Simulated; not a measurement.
# AlAs (F-43m): phonon inputs changed

Which inputs matter for the phonons of AlAs (F-43m), and which break the run?

Program: an electronic-structure code. Level of theory: DFT LDA, scalar-relativistic, plane waves, PAW; PAW set soft_1. Results are calculated unless marked as measured.

## 1. The starting structure

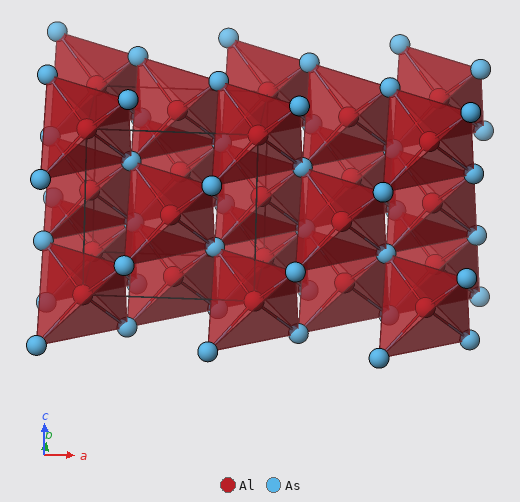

The cell as given, slightly off an axis (aluminium red, arsenic blue). 2×1×1 cells are drawn. This picture shows the conventional cell, with its axes. Some periodic images of atoms are drawn too.

## 2. Zone-centre response

The cell comes from relaxations at this level that are not shown. The zone centre comes first: it holds the modes that light can see, as far as symmetry allows. The response to a homogeneous field gives the Born charges and the dielectric tensor, and its change with displacement the Raman tensors.

The input, input.yaml:

```yaml
crystal:
  lattice:
    - [0.0, 2.8144366931, 2.8144366931]
    - [2.8144366931, 0.0, 2.8144366931]
    - [2.8144366931, 2.8144366931, 0.0]
  atoms:
    - { symbol: Al, position: [0.0, 0.0, 0.0] }
    - { symbol: As, position: [0.25, 0.25, 0.25] }
kpoints:
  mp_grid: { grid: [12, 12, 12] }
hamiltonian:
  xc: lda
  pseudopotentials: { kind: paw, paw: { folder: soft_1 }, xc_functional: pbe }
scf:
  occupations: { method: fixed }
output:
  eigenvalues: true
phonons:
  method: dfpt
  dielectric: true
  rigid_motions: translations
  raman: true
```

Started as:

```console
> dft run input.yaml --threads 4 --pin off --max-ram 10240MiB --backend cpu --events-out ev --progress --plain --runs-dir out
```

Numbers of over 12 decimals in the logs are rounded to 6 here.

The log of the run:

```text
Engine: dft, aarch64-unknown-linux-gnu
Pseudopotentials: kind: paw
Pseudopotential: Al, paw, valence charge 3, recommended cutoff 420 eV (normal), soft_1/Al.paw
Pseudopotential: As, paw, valence charge 15, recommended cutoff 420 eV (normal), soft_1/As.paw
Functional definition: SPW92
  exchange = slater_x
  correlation = pw_c
Crystal: 2 atoms, lattice volume = 44.587 Å³
Basis set: ecut = 420 eV, 893 PW (Γ), exchange–correlation on 54×54×54 points (8 copies of the dense FFT grid, shifted against one another)
Bands: 13, of which v1, the nominal top of the filled ones, is band 9 counted from 1 (8 counted from 0)
Symmetry: 24 space group operations
k-points: 280 of 1728 (irreducible under 4 space group operations, time reversal used)
Non-local potential: Al, projectors of the file, l = 0: 2, l = 1: 2, l = 2: 1
Non-local potential: As, projectors of the file, l = 0: 2, l = 1: 2, l = 2: 3, l = 3: 1
PAW form: soft (Blöchl's): semilocal exchange-correlation on the pseudo side does not see the compensation charge
PAW frozen core: Al, regenerated for the run's functional, and the local potential with it (the file was generated under x = pbe(κ = 0.804, μ = 0.219515), c = pbe(β = 0.066725))
PAW frozen core: As, regenerated for the run's functional, and the local potential with it (the file was generated under x = pbe(κ = 0.804, μ = 0.219515), c = pbe(β = 0.066725))
PAW one-centre angular grid: Al, 110 points (default); XC on 64 Gauss nodes
PAW one-centre angular grid: As, 590 points (default); XC on 64 Gauss nodes
Initial density: superposition of atomic densities (chi_scale 0.1, normalization cell, long waves kept (reshape's long-wave potential 0.00 eV rms))
Initial wavefunctions: pseudopotential atomic-orbital guess
Functional: x = slater, c = lda
SCF iter   1: F=—  HF=-5287.760356 eV  |F-HF|=—  |Δ(HF+E_count)|=         —  Δρ=3.80e-2  dr2=7.68e-1  ethr=3.10e-3  ⟨swp⟩=4.6  Hψ=18741  notcnv=0  defer=493
preconditioner: auto → none  [insulator: Δε(μ)=1.888 eV  Ē_g=10.217 eV  n_scr=14 (ndim 8)  ℏωp=15.7 eV  f_vac=0.000  ε∞_Penn≈3.4]
SCF iter   2: F=—  HF=-5287.524927 eV  |F-HF|=—  |Δ(HF+E_count)|=   2.35e-1  Δρ=1.59e-2  dr2=8.35e-2  ethr=3.10e-3  ⟨swp⟩=2.1  Hψ=6765  notcnv=0  defer=489
SCF iter   3: F=—  HF=-5287.499452 eV  |F-HF|=—  |Δ(HF+E_count)|=   2.55e-2  Δρ=4.24e-3  dr2=8.29e-3  ethr=4.64e-4  ⟨swp⟩=2.5  Hψ=6555  notcnv=0  defer=511
SCF iter   4: F=—  HF=-5287.495933 eV  |F-HF|=—  |Δ(HF+E_count)|=   3.52e-3  Δρ=9.18e-4  dr2=2.11e-4  ethr=4.61e-5  ⟨swp⟩=2.0  Hψ=6664  notcnv=0  defer=548
SCF iter   5: F=—  HF=-5287.495888 eV  |F-HF|=—  |Δ(HF+E_count)|=   4.57e-5  Δρ=1.67e-4  dr2=4.66e-6  ethr=1.17e-6  ⟨swp⟩=3.0  Hψ=5565  notcnv=0  defer=548
SCF iter   6: F=—  HF=-5287.495888 eV  |F-HF|=—  |Δ(HF+E_count)|=   1.98e-7  Δρ=2.08e-5  dr2=6.82e-8  ethr=2.59e-8  ⟨swp⟩=2.0  Hψ=5553  notcnv=0  defer=2
SCF iter   7: F=—  HF=-5287.495888 eV  |F-HF|=—  |Δ(HF+E_count)|=   3.28e-9  Δρ=7.68e-7  dr2=1.69e-10  ethr=3.79e-10  ⟨swp⟩=2.0  Hψ=5305  notcnv=0
SCF iter   8: F=-5287.495888 eV  HF=-5287.495888 eV  |F-HF|=0.00e0  |Δ(HF+E_count)|=  4.00e-11  Δρ=1.12e-7  dr2=4.18e-12  ethr=1.00e-12  ⟨swp⟩=7.3  Hψ=21169  notcnv=0
SCF 1 converged in 8 iterations: F = -5287.495888 eV  dr2 = 4.18e-12
  greatest PAW one-centre occupation: 0.999 electrons in one spin orbital (limit 2), on the As atom at site 1 (counted from 0), in its partial waves of l = 2
NSCF: frozen V_eff on 1 k-points
DFPT response loops at Γ: preconditioner auto → none (the input reference at scf.mixing.eps_inf says where Resta's filter doesn't serve); β = 0.50; Broyden in place of MSR1
── the response to a field inside a basis, on 12×12×12 k-points: an SCF that follows is theirs, and a resumed run solves both again ──
Bands: 10, of which v1, the nominal top of the filled ones, is band 9 counted from 1 (8 counted from 0)
k-points: 182
Initial density: handed on by an earlier stage of this run
Initial wavefunctions: pseudopotential atomic-orbital guess (no wavefunctions were taken with the density)
Eigensolver: Dense (182 Hₖ)
SCF iter   1: F=—  HF=-5287.494775 eV  |F-HF|=—  |Δ(HF+E_count)|=         —  Δρ=7.03e-5  dr2=7.84e-7  ethr=1.00e-1
preconditioner: auto → none  [insulator: Δε(μ)=1.418 eV  Ē_g=7.714 eV  n_scr=14 (ndim 8)  ℏωp=15.7 eV  f_vac=0.001  ε∞_Penn≈5.2]
SCF iter   2: F=—  HF=-5287.494775 eV  |F-HF|=—  |Δ(HF+E_count)|=   1.66e-7  Δρ=3.91e-5  dr2=2.75e-7  ethr=4.36e-9
SCF iter   3: F=—  HF=-5287.494775 eV  |F-HF|=—  |Δ(HF+E_count)|=   5.98e-8  Δρ=8.22e-6  dr2=2.27e-8  ethr=1.53e-9
SCF iter   4: F=—  HF=-5287.494775 eV  |F-HF|=—  |Δ(HF+E_count)|=   1.08e-8  Δρ=1.24e-6  dr2=3.66e-10  ethr=1.26e-10
SCF iter   5: F=-5287.494775 eV  HF=-5287.494775 eV  |F-HF|=7.28e-12  |Δ(HF+E_count)|=  8.46e-11  Δρ=2.46e-7  dr2=1.22e-11  ethr=2.03e-12
SCF 1 converged in 5 iterations: F = -5287.494775 eV  dr2 = 1.22e-11
DFPT response loops at Γ: mixed as the last ones told, above
DFPT response loops at Γ: mixed as the last ones told, above
WARN: field response: ε∞ stands inside a basis, on 12×12×12 points; the force constants stand on the 12×12×12 k-mesh, whose period is 13.70 times the interband length at k = (0.0000, 0.0000, 0.0000), direct gap 1.984 eV, under 14: take them and everything formed from them as unconverged, and compare with a denser kpoints.mp_grid
SCF converged after 8 iterations
Free energy (F): -5287.495888 eV
Harris-Foulkes:  -5287.495888 eV  (|F-HF|=0.00e0)
Internal energy: -5287.495888 eV  (E = F + TS)
E sigma→0 (E₀):  -5287.495888 eV
Fermi energy:    6.043988 eV
--- Per-component energies (eV) ---
  E_band       = -274.300363
  E_kinetic    = 121.802057
  E_local      = -2373.691099  (includes V_loc(G=0)·N_el)
  E_nonlocal   = -378.877897
  E_hartree    = 1291.345558
  E_xc         = -107.990406
  E_vxc        = -103.980308  (∫ρ·V_xc dr)
  E_paw        = -2377.618725  (= ΣΔE_a)
  E_vpaw       = -122.244125  (= ΣTr[D̂ρ^β])
  E_aug_tail   = -0.000017  (compensation charges beyond the density's cutoff)
  E_ewald      = -1464.596305
  E_core_change = 2.130946  (= ΣΔE_core)
  E_smearing   = -0.000000  (= −TS)
  E_closure    = -0.000000  (closes the sum)
  Σ components = -5287.495888   (vs F -5287.495888, Δ=0.00e0)
--- Band table (eV; the first three rows and the last of 280) ---
  k-point 0: bands = [... 5 lower, -5.9591, 6.0440, 6.0440, 6.0440, 8.0283, 10.3417, 10.3417, 10.3417]
  k-point 1: bands = [... 5 lower, -5.8896, 5.2413, 5.9668, 5.9668, 8.5724, 10.4488, 10.4804, 10.4804]
  k-point 2: bands = [... 5 lower, -5.6872, 3.9069, 5.7786, 5.7786, 8.8268, 10.7800, 10.7800, 11.2211]
  k-point 279: bands = [... 5 lower, -3.9289, 0.9115, 2.7916, 3.1605, 10.3060, 11.7052, 11.7311, 12.0527]
--- Phonons (Γ-DFPT): 2 representative perturbations + reference, on 280 of 1728 k-points (Σ response iterations 7) ---
  k mesh reduced under 4 symmetry operations, with k and −k counted as one. Each operation leaves every solved perturbation unchanged. A smaller set is not considered because the run solves the response to a homogeneous field
  ASR residual: 5.141e-5 → 0.000e0 eV/Å²; symmetrization residual: 1.998e-6 eV/Å²
  ASR residual per site (eV/Å²): 1.30e-5 5.14e-5
  Γ frequencies (cm⁻¹): 0.00 0.00 0.00 358.35 358.35 358.35
  ε∞ (high-frequency dielectric tensor):
        9.437993     0.000000    -0.000000
        0.000000     9.437993     0.000000
       -0.000000     0.000000     9.437993
  ε⁰ (static dielectric tensor: ions relaxed, cell fixed):
       11.437038     0.000000    -0.000000
        0.000000    11.437038    -0.000000
       -0.000000    -0.000000    11.437038
  ε⁰ − ε∞ (ionic part):
        1.999045    -0.000000     0.000000
       -0.000000     1.999045    -0.000000
        0.000000    -0.000000     1.999045
  softest optical mode at Γ: 358.35 cm⁻¹; the repairs (sum rule, projections) moved no ω² at Γ by more than (0.55 cm⁻¹)²
  Born effective charges Z* (e; rows j = field, columns β = displacement):
    site 0:
         2.14812   -0.00000    0.00000
        -0.00000    2.14812    0.00000
         0.00000    0.00000    2.14812
    site 1:
        -2.14812    0.00000   -0.00000
         0.00000   -2.14812   -0.00000
        -0.00000   -0.00000   -2.14812
  Z* charge neutrality: 8.314e-5 e pre-enforcement
  solved inside a basis spanned on kpoints, on 12×12×12 k-points transformed towards the longest dipole: ε∞ is read to err by 2.7e-2, Z* by 1.6e-2 e (field_mesh: kpoints solves on kpoints); Z* is corrected for what the basis lacks
  Raman tensors (in the event stream and the table raman_tensors.tsv): an entry may err by 1.2e-2 Å², one of the second-order susceptibility by 1.1e-1 pm/V (basis, points and sum rule); their sum over the sites missed zero by 3.839e-5 Å² ahead of its enforcement
  optical modes at Γ without the LO–TO term, one row a degenerate level:
      ω (cm⁻¹)  modes    IR ((D/Å)²/amu)  static Raman (Å⁴/amu)  depolarisation
        358.35      3            16.0996               209.5751           0.750
  optical modes at Γ + LO–TO along q̂ = [1.0000, 0.0000, 0.0000]:
      ω (cm⁻¹)  modes    IR ((D/Å)²/amu)  static Raman (Å⁴/amu)  depolarisation
        358.35      2            10.7331               139.7167           0.750
        394.48      1             5.3665               174.7994           0.750
  optical modes at Γ + LO–TO along q̂ = [0.0000, 1.0000, 0.0000]:
      ω (cm⁻¹)  modes    IR ((D/Å)²/amu)  static Raman (Å⁴/amu)  depolarisation
        358.35      2            10.7331               139.7167           0.750
        394.48      1             5.3665               174.7994           0.750
  optical modes at Γ + LO–TO along q̂ = [0.0000, 0.0000, 1.0000]:
      ω (cm⁻¹)  modes    IR ((D/Å)²/amu)  static Raman (Å⁴/amu)  depolarisation
        358.35      2            10.7331               139.7167           0.750
        394.48      1             5.3665               174.7994           0.750
```

Elapsed: 1.7 min, on 4 threads of Arm Neoverse V2, shared host; peak memory 1.3 GiB.

The column dr2 measures how far the density is from self-consistency, as an energy; F and HF (Harris–Foulkes) agree once it is small.

This step gave:

```yaml
gap_on_the_k_mesh: 1.325 eV
volume_per_atom: 22.29 Å³
sum_rule_residual_before_enforcement: 5.14e-5 eV/Å²
miss_of_the_charge_sum_rule: 8.31e-5 e
estimated_error_of_the_dielectric_tensor: 0.02664
estimated_error_of_the_born_charges: 0.01558 e
point_group: -43m
highest_optical_mode_at_the_zone_centre_no_lo_to_term: 358.4 cm⁻¹
lowest_optical_zone_centre_mode: 358.4 cm⁻¹
mean_high_frequency_dielectric_constant: 9.438
largest_born_charge_third_of_the_trace: 2.148 e
mean_static_dielectric_constant: 11.44
top_of_the_zone_centre_spectrum_with_the_field: 394.5 cm⁻¹
```

Without the LO-TO term. Patterns of degenerate modes are one choice out of their space. Modes at Γ, with each element's share of the kinetic energy:

```csv
mode,frequency (cm⁻¹),symmetry,Al %,As %
1,0.0,acoustic,26,74
2,0.0,acoustic,26,74
3,0.0,acoustic,26,74
4,358.4,T2,74,26
5,358.4,T2,74,26
6,358.4,T2,74,26
```

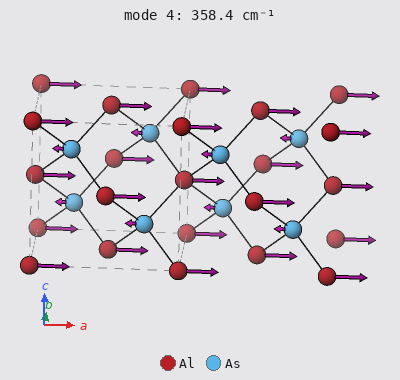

Displacement patterns of mode 4 at Γ; arrows are exaggerated. Bonds to atoms that aren't drawn are left out. 2×1×1 conventional cells are drawn. Some periodic images of atoms are drawn too.

Before it was imposed, the acoustic sum rule was missed by 5.1e-5 eV/Å² and the charge sum rule by 8.3e-5 e. Small misses are needed for a sound result but don't prove that mesh and cutoff are converged. The lowest optical mode is real, 358 cm⁻¹.

The log warns of the k mesh: “the force constants stand on the 12×12×12 k-mesh, whose period is 13.70 times the interband length at k = (0.0000, 0.0000, 0.0000), direct gap 1.984 eV, under 14: take them and everything formed from them as unconverged”.

## 3. Phonons on a q mesh

Stability and thermal properties need the whole zone. Linear response on a 4×4×4 q mesh gives force constants as far as a supercell of that size would, and the tensors from the zone-centre run are typed in so that the long-range dipole term is interpolated apart.

input.yaml, the sections that differ from step 2:

```yaml
phonons:
  method: dfpt
  qmesh: [4, 4, 4]
  temperatures: { t_max: 1000, t_step: 50 }
  qpath:
    path:
      - [[0.0, 0.0, 0.0], [-0.5, -0.5, 0.0], [-0.375, -0.375, 0.25]]
      - [[-0.375, 0.0, 0.375], [0.0, 0.0, 0.0], [0.0, 0.0, 0.5], [-0.5, -0.25, 0.25], [-0.5, -0.5, 0.0]]
    npoints: 10
  non_analytic_term:
    high_frequency_dielectric_tensor: [[9.438, 0.0, 0.0], [0.0, 9.438, 0.0], [0.0, 0.0, 9.438]]
    born_effective_charges:
      - { species: Al, tensor: [[2.1481, 0.0, 0.0], [0.0, 2.1481, 0.0], [0.0, 0.0, 2.1481]] }
      - { species: As, tensor: [[-2.1481, 0.0, 0.0], [0.0, -2.1481, 0.0], [0.0, 0.0, -2.1481]] }
    source: "zone-centre run at this cell"
# crystal, kpoints, hamiltonian, scf, output: as in step 2
```

The log of the run:

```text
Warning: phonons: the dynamical matrix that this run interpolates holds no multipole term above the dipole-dipole one, and a site of this crystal is no centre of inversion, so its interpolated transverse optical and acoustic branches and sound speeds can stay off near Gamma, and the density of states and the thermodynamics with them. What a run solves at a wave vector of phonons.qpoints, Gamma apart, where the deck admits one, is free of this, and under fd what a larger phonons.supercell samples
[...]
Crystal: 2 atoms, lattice volume = 44.587 Å³
Basis set: ecut = 420 eV, 893 PW (Γ), exchange–correlation on 54×54×54 points (8 copies of the dense FFT grid, shifted against one another)
Bands: 13, of which v1, the nominal top of the filled ones, is band 9 counted from 1 (8 counted from 0)
Symmetry: 24 space group operations
k-points: 72 of 1728 (time reversal used)
[...]
SCF iter   1: F=—  HF=-5287.760364 eV  |F-HF|=—  |Δ(HF+E_count)|=         —  Δρ=3.80e-2  dr2=7.68e-1  ethr=3.10e-3  ⟨swp⟩=4.6  Hψ=4807  notcnv=0  defer=120
[...]
SCF iter   8: F=-5287.495888 eV  HF=-5287.495888 eV  |F-HF|=1.82e-12  |Δ(HF+E_count)|=  3.09e-11  Δρ=1.09e-7  dr2=3.90e-12  ethr=1.00e-12  ⟨swp⟩=7.3  Hψ=5419  notcnv=0
SCF 1 converged in 8 iterations: F = -5287.495888 eV  dr2 = 3.90e-12
[...]
NSCF: frozen V_eff on 72 k-points
[...]
DFPT response loops at q = (0, 0, 0) (fractional): preconditioner auto → none (the input reference at scf.mixing.eps_inf says where Resta's filter doesn't serve); β = 0.50; Broyden in place of MSR1
[...]
SCF converged after 8 iterations
Free energy (F): -5287.495888 eV
[...]
Internal energy: -5287.495888 eV  (E = F + TS)
E sigma→0 (E₀):  -5287.495888 eV
Fermi energy:    6.043988 eV
[...]
--- Band table (eV; the first three rows and the last of 72) ---
  k-point 0: bands = [... 5 lower, -5.9591, 6.0440, 6.0440, 6.0440, 8.0283, 10.3417, 10.3417, 10.3417]
  k-point 1: bands = [... 5 lower, -5.8896, 5.2413, 5.9668, 5.9668, 8.5724, 10.4488, 10.4804, 10.4804]
  k-point 2: bands = [... 5 lower, -5.6872, 3.9069, 5.7786, 5.7786, 8.8268, 10.7800, 10.7800, 11.2211]
  k-point 71: bands = [... 5 lower, -3.9289, 0.9115, 2.7916, 3.1605, 10.3060, 11.7052, 11.7311, 12.0527]
--- Phonons (Γ-DFPT): 2 representative perturbations + reference (Σ response iterations 7) ---
  ASR residual: 4.971e-5 → 0.000e0 eV/Å²; symmetrization residual: 1.925e-6 eV/Å²
  ASR residual per site (eV/Å²): 1.25e-5 4.97e-5
  Γ frequencies (cm⁻¹): 0.00 0.00 0.00 358.35 358.35 358.35
--- Phonons (arbitrary-q DFPT): 8 irreducible q on the 4×4×4 mesh ---
  q = [0.0000, 0.0000, 0.0000] (star 1, of the zone-centre solve; hermiticity 4.11e-7, symmetrization 4.21e-12): -0.00 0.00 0.00 358.35 358.35 358.35
  q = [0.0000, 0.0000, 0.2500] (star 8, 2 solved perturbations on 936 of 1728 k-point pairs; hermiticity 6.71e-8, symmetrization 8.78e-13): 58.95 58.95 145.75 350.00 350.00 382.96
[...]
q = [0.0000, 0.2500, 0.2500] (star 6, 4 solved perturbations in 1608 linear systems a pass and spin channel, the states on 510 of 1728 k-point pairs; hermiticity 1.36e-7, symmetrization 2.09e-13): 81.66 81.66 148.00 338.53 338.53 391.48
[...]
sum rule: each row above includes the acoustic sum rule's correction from the zone centre's row sums; it moved no ω² by more than (0.42 cm⁻¹)²
  mesh force constants: q→R imaginary residual 1.95e-18; ASR residual 4.971e-5 → 0.000e0 eV/Å²; symmetrization residual 3.553e-15 eV/Å²
  interpolated dispersion: 63 rows × 6 modes
  density of states and harmonic sums: on the 20×20×20 q-mesh, interpolated from the force constants of a 4×4×4 supercell (with the dipole–dipole term of supplied tensors)
  largest difference from the sums on the solved wave vectors: F 1.02e-2 eV, S 1.42e-5 and C_V 4.00e-6 eV/K
  zero-point energy: 0.087916 eV/cell   skipped modes (ω ≤ 0): 3   left out of the sums: 6.25e-5 of the cell's modes: C_V's classical limit lies that fraction below 3 k_B per atom; for a crystal, a wire or a layer, F and S can be off by more, and a phonons.interpolated_qmesh denser along its periods is the remedy for the sampling
```

It took 2.9 min on 4 threads; peak memory 2.2 GiB.

This step gave:

```yaml
sum_rule_residual_before_enforcement: 4.97e-5 eV/Å²
lowest_frequency_on_the_path: 0 cm⁻¹
highest_frequency_on_the_path_or_at_a_solved_wavevector: 394.5 cm⁻¹
mean_frequency: 236.4 cm⁻¹
debye_temperature_second_moment: 491 K
logarithmic_mean_frequency: 200.4 cm⁻¹
lowest_mode_on_the_q_mesh_acoustic_modes_at_gamma_apart: 58.95 cm⁻¹
zero_point_energy_per_atom: 43.96 meV
heat_capacity_at_300_k: 21.99 J/(mol atoms K)
vibrational_entropy_at_300_k: 27.50 J/(mol atoms K)
edges_of_the_widest_gap_between_branches_on_path_and_mesh: 213.1, 326.6 cm⁻¹
```

Frequencies (cm⁻¹) solved at each irreducible wavevector; negative means imaginary. Frequencies by wavevector, by row:

```csv
q in reciprocal lattice units,star,mode 1,mode 2,mode 3,mode 4,mode 5,mode 6
0 0 0,1,0,0,0,358.4,358.4,358.4
0 0 0.25,8,59,59,145.8,350,350,383
0 0 -0.5,4,70.7,70.7,209.2,348,348,367.8
0 0.25 0.25,6,81.7,81.7,148,338.5,338.5,391.5
0 0.25 -0.5,24,90.3,124,191.1,336.2,336.4,363.3
0 0.25 -0.25,12,84.8,123.4,176.1,339,341.2,359
0 -0.5 -0.5,3,94.5,94.5,213.1,331.9,331.9,388.7
0.25 -0.5 -0.25,6,122.3,130.5,194.5,335.8,336.1,341.6
```

Symmetry leaves 8 wavevectors to solve. The lowest mode among them, the acoustic zeros apart, lies at q = (0, 0, 0.25) and is real, 59.0 cm⁻¹.

(Part 1 of 3 ends here.)

[Logs are printed without paths, hosts, clocks, repeated set-up lines and the standing remarks that a program may print on its own settings, such as how far it seeks lower states.]

[Hosts, paths, dates, database ids (printed as entryN), source tags and the programs' standing remarks are cut or masked in the printed files.]
